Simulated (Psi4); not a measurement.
**C2H5Cl (chloroethane): B3LYP/6-311+G(d,p)**

Aim: the vertical ionisation energy of C2H5Cl (chloroethane) at B3LYP/6-311+G**, from 2 runs. 

Program for the calculation: Psi4 1.11.

3 further runs of the same task are left out: 3 set aside as unsound or not needed.

**The experiment to reproduce.**

NIST CCCBDB quotes, for the gas: dipole moment 2.05 D.

The runs below are set against these values where they give the same quantity.

### 1 Starting point

C2H5Cl has 8 atoms, charge 0, and is taken as a singlet. SMILES: `CCCl`. The shape is that of a PBE0-D4/def2-TZVP optimisation.

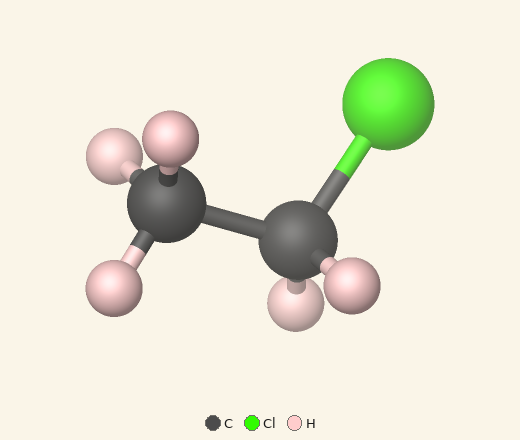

Viewed from a chosen angle; carbon dark grey, chlorine green, hydrogen pink.

### 2 Energy and forces at B3LYP/6-311+G(d,p)

File c2h5cl.in:

```
memory 1600 MB

molecule {
  0 1
  C     -0.443010     0.585800    -0.310980
  C      0.277050    -0.619150     0.237130
  Cl     1.866810    -0.174460     0.923480
  H     -1.409310     0.279580    -0.722170
  H      0.135050     1.058950    -1.106120
  H     -0.620590     1.325030     0.471490
  H      0.475020    -1.361020    -0.535740
  H     -0.281020    -1.094720     1.042920
  units angstrom
  symmetry c1
}

set basis 6-311+G**
set puream true
set e_convergence 1e-09
set d_convergence 1e-08
set scf_type pk
set dft_radial_points 99
set dft_spherical_points 590

energy_value, wavefunction = gradient("b3lyp", return_wfn=True)
oeprop(wavefunction, "DIPOLE", "QUADRUPOLE", "LOWDIN_CHARGES")
```

Command:

```
$ psi4 -n 1 c2h5cl.in c2h5cl.out
```

c2h5cl.out:

```text
[...]
  Running in c1 symmetry.
[...]
  Nuclear repulsion =  103.174907637560722
[...]
  Multiplicity = 1
[...]
  Nalpha       = 17
  Nbeta        = 17
[...]
    Number of basis functions: 104
[...]
   @RKS iter   1:  -539.12203990757212   -7.57155e-02   8.15413e-03 ADIIS/DIIS
[...]
   @RKS iter  11:  -539.47995737605447   -6.82121e-13   3.35084e-09 DIIS
[...]
    Orbital Energies [Eh]
    ---------------------
    Doubly Occupied:
       1A   -101.537571     2A    -10.233567     3A    -10.178839
       4A     -9.452520     5A     -7.216925     6A     -7.207292
       7A     -7.207225     8A     -0.864792     9A     -0.749427
      10A     -0.625821    11A     -0.484406    12A     -0.460043
      13A     -0.418489    14A     -0.383156    15A     -0.378355
      16A     -0.300426    17A     -0.298573
[...]
  @RKS Final Energy:  -539.47995737605447
   => Energetics <=
    Nuclear Repulsion Energy =            103.1749076375607217
    One-Electron Energy =                -945.7376945489601212
    Two-Electron Energy =                 336.1413845741062119
    DFT Exchange-Correlation Energy =     -33.0585550387613338
    Empirical Dispersion Energy =           0.0000000000000000
    VV10 Nonlocal Energy =                  0.0000000000000000
    Total Energy =                       -539.4799573760544718
[...]
  -Total Gradient:
     Atom            X                  Y                   Z
    ------   -----------------  -----------------  -----------------
       1        0.002733260059    -0.003580477066     0.001917989088
       2        0.007235310562     0.007130789713     0.002257367242
       3       -0.011937901892    -0.002605160602    -0.005277719026
       4        0.000678643875    -0.000095568105     0.000340833189
       5        0.000092634348    -0.000506297560     0.000611870357
       6        0.000459808426    -0.000638594265    -0.000158437976
       7        0.000394065291     0.000138449768     0.000103154978
       8        0.000345154046     0.000153549145     0.000205966829
[...]
 Multipole Moments:
 ------------------------------------------------------------------------------------
     Multipole            Electronic (a.u.)      Nuclear  (a.u.)        Total (a.u.)
 ------------------------------------------------------------------------------------
 L = 1.  Multiply by 2.5417464519 to convert [e a0] to [Debye]
 Dipole X            :          6.1603896           -6.9319484           -0.7715589
 Dipole Y            :         -0.8705344            0.7252773           -0.1452571
 Dipole Z            :          3.0971741           -3.4421857           -0.3450116
 Magnitude           :                                                    0.8575755
 L = 2.  Multiply by 1.3450342976 to convert [e a0^2] to [Debye ang]
 Quadrupole XX       :       -159.5332809          139.8804016          -19.6528793
 Quadrupole XY       :         25.6183582          -25.1760789            0.4422793
[...]
```

It took 18 s on 1 thread of Intel Xeon 6975P-C (Granite Rapids), shared host; peak memory 0.69 GiB.

### 3 The doublet cation

File job.json:

```json
{
  "schema_name": "qcschema_input",
  "schema_version": 1,
  "molecule": {
    "schema_name": "qcschema_molecule",
    "schema_version": 2,
    "symbols": ["C", "C", "Cl", "H", "H", "H", "H", "H"],
    "geometry": [-0.83716757, 1.10700156, -0.58766703, 0.52354862, -1.17002393, 0.44811076, 3.52775963, -0.32968162, 1.74512428, -2.66320992, 0.52832963, -1.36470352, 0.25520751, 2.00112548, -2.09026386, -1.17274514, 2.50394381, 0.89098697, 0.8976577, -2.57195505, -1.01240187, -0.53105084, -2.06872098, 1.97083317],
    "molecular_charge": 1,
    "molecular_multiplicity": 2,
    "fix_symmetry": "c1",
    "fix_com": true,
    "fix_orientation": true
  },
  "driver": "gradient",
  "model": {
    "method": "b3lyp",
    "basis": "6-311+G**"
  },
  "keywords": {
    "reference": "uks",
    "puream": true,
    "e_convergence": 1e-09,
    "d_convergence": 1e-08,
    "scf_type": "pk",
    "dft_radial_points": 99,
    "dft_spherical_points": 590,
    "maxiter": 100,
    "scf_properties": ["MAYER_INDICES", "WIBERG_LOWDIN_INDICES", "DIPOLE"]
  }
}
```

Command:

```
$ psi4 --qcschema job.json -n 1 --memory 1600MB
```

stdout, cut to the lines that bear on the results:

```text
[...]
  Running in c1 symmetry.
[...]
  Nuclear repulsion =  103.174907663305561
[...]
  Multiplicity = 2
[...]
  Nalpha       = 17
  Nbeta        = 16
[...]
    Number of basis functions: 104
[...]
   @UKS iter   1:  -538.69068977705831    3.55635e-01   8.30982e-03 ADIIS/DIIS
[...]
   @UKS iter  13:  -539.07641181000906   -1.17097e-11   7.22085e-09 DIIS
[...]
   @S^2 Observed:                7.525873629E-01
[...]
  @UKS Final Energy:  -539.07641181000906
   => Energetics <=
    Nuclear Repulsion Energy =            103.1749076633055608
    One-Electron Energy =                -936.1220473403608366
    Two-Electron Energy =                 326.6501140138947790
    DFT Exchange-Correlation Energy =     -32.7793861468486156
    Empirical Dispersion Energy =           0.0000000000000000
    VV10 Nonlocal Energy =                  0.0000000000000000
    Total Energy =                       -539.0764118100090627
[...]
 Multipole Moments:
 ------------------------------------------------------------------------------------
     Multipole            Electronic (a.u.)      Nuclear  (a.u.)        Total (a.u.)
 ------------------------------------------------------------------------------------
 L = 1.  Multiply by 2.5417464519 to convert [e a0] to [Debye]
 Dipole X            :        -53.6111237           54.8760593            1.2649357
 Dipole Y            :          5.0468971           -5.5899989           -0.5431018
 Dipole Z            :        -26.5268012           27.2242260            0.6974248
 Magnitude           :                                                    1.5431860
[...]
  -Total Gradient:
     Atom            X                  Y                   Z
    ------   -----------------  -----------------  -----------------
       1        0.001200076404     0.005386933122    -0.000328513830
       2        0.005615072985    -0.039067905847     0.009276901266
       3       -0.001132163588     0.009352534574    -0.002120159861
       4       -0.000832032315     0.001547186981    -0.000660123453
       5       -0.000010077645    -0.002908648676     0.002291271024
       6        0.001365575336    -0.003396031771    -0.000583573067
       7       -0.006061271180     0.015584671250     0.002240591493
       8       -0.000143774814     0.013497830681    -0.010115142369
[...]
```

The result, in JSON:

```text
{
 "driver": "gradient",
 "model": {
  "method": "b3lyp",
  "basis": "6-311+G**"
 },
 "success": true,
 "return_result": [0.0012000764041596133, 0.005386933122442851, -0.000328513829830665, 0.0056150729846963735, -0.03906790584667033, 0.009276901266409657, -0.0011321635884004588, 0.009352534574265992, -0.002120159861154991, -0.000832032314825315, 0.0015471869808532934, -0.0006601234528230693, -1.0077645449066419e-05, -0.002908648675676237, 0.00229127102375018, 0.0013655753357636677, -0.0033960317708492394, -0.0005835730671732986, -0.0060612711800060864, 0.015584671250137405, 0.0022405914931450943, -0.00014377481415710214, 0.013497830681221928, -0.010115142369240271],
 "properties": {
  "calcinfo_nbasis": 104,
  "calcinfo_nmo": 104,
  "calcinfo_nalpha": 17,
  "calcinfo_nbeta": 16,
  "calcinfo_natom": 8,
  "nuclear_repulsion_energy": 103.17490766330556,
  "return_energy": -539.0764118100091,
  "return_gradient": [0.0012000764041596133, 0.005386933122442851, -0.000328513829830665, 0.0056150729846963735, -0.03906790584667033, 0.009276901266409657, -0.0011321635884004588, 0.009352534574265992, -0.002120159861154991, -0.000832032314825315, 0.0015471869808532934, -0.0006601234528230693, -1.0077645449066419e-05, -0.002908648675676237, 0.00229127102375018, 0.0013655753357636677, -0.0033960317708492394, -0.0005835730671732986, -0.0060612711800060864, 0.015584671250137405, 0.0022405914931450943, -0.00014377481415710214, 0.013497830681221928, -0.010115142369240271],
  "scf_one_electron_energy": -936.1220473403608,
  "scf_two_electron_energy": 326.6501140138948,
  "scf_xc_energy": -32.779386146848616,
  "scf_dipole_moment": [1.2649356521290258, -0.543101787676644, 0.6974248036786257],
  "scf_total_energy": -539.0764118100091,
  "scf_total_gradient": [0.0012000764041596133, 0.005386933122442851, -0.000328513829830665, 0.0056150729846963735, -0.03906790584667033, 0.009276901266409657, -0.0011321635884004588, 0.009352534574265992, -0.002120159861154991, -0.000832032314825315, 0.0015471869808532934, -0.0006601234528230693, -1.0077645449066419e-05, -0.002908648675676237, 0.00229127102375018, 0.0013655753357636677, -0.0033960317708492394, -0.0005835730671732986, -0.0060612711800060864, 0.015584671250137405, 0.0022405914931450943, -0.00014377481415710214, 0.013497830681221928, -0.010115142369240271],
  "scf_iterations": 13
 }
}
```

Run time: 28 s. Hardware: 1 thread of Intel Xeon 6975P-C (Granite Rapids), shared host; peak memory 0.7 GiB.

### 4 Summary of results

At B3LYP/6-311+G**:

| quantity | value |
| --- | --- |
| singlet C2H5Cl: total energy | -539.47996 Eh |
| singlet C2H5Cl: dipole moment | 2.18 D |
| singlet C2H5Cl: HOMO energy | -8.12 eV |
| singlet C2H5Cl: LUMO energy | -0.02 eV |
| singlet C2H5Cl: HOMO–LUMO gap | 8.10 eV |
| singlet C2H5Cl: largest force on an atom | 0.684 eV/Å |
| doublet cation: total energy | -539.07641 Eh |
| doublet cation: HOMO energy (highest over α and β) | -15.78 eV |
| doublet cation: LUMO energy (lowest over α and β) | -13.78 eV |
| doublet cation: ⟨S²⟩ | 0.753 |
| doublet cation: largest force on an atom | 2.085 eV/Å |
| vertical ionisation energy (to the doublet cation) | 10.981 eV |

The vertical ionisation energy comes to 10.98 eV (1060 kJ/mol). The largest force (singlet C2H5Cl) is 0.68 eV/Å: the shape isn't a stationary point for this species at this level. The negative HOMO energy of the first species, 8.12 eV, lies 2.86 eV below that difference. At B3LYP/6-311+G**: The measured dipole moment is 2.05 D (NIST CCCBDB); the computed value is 0.13 D (6 %) too high.
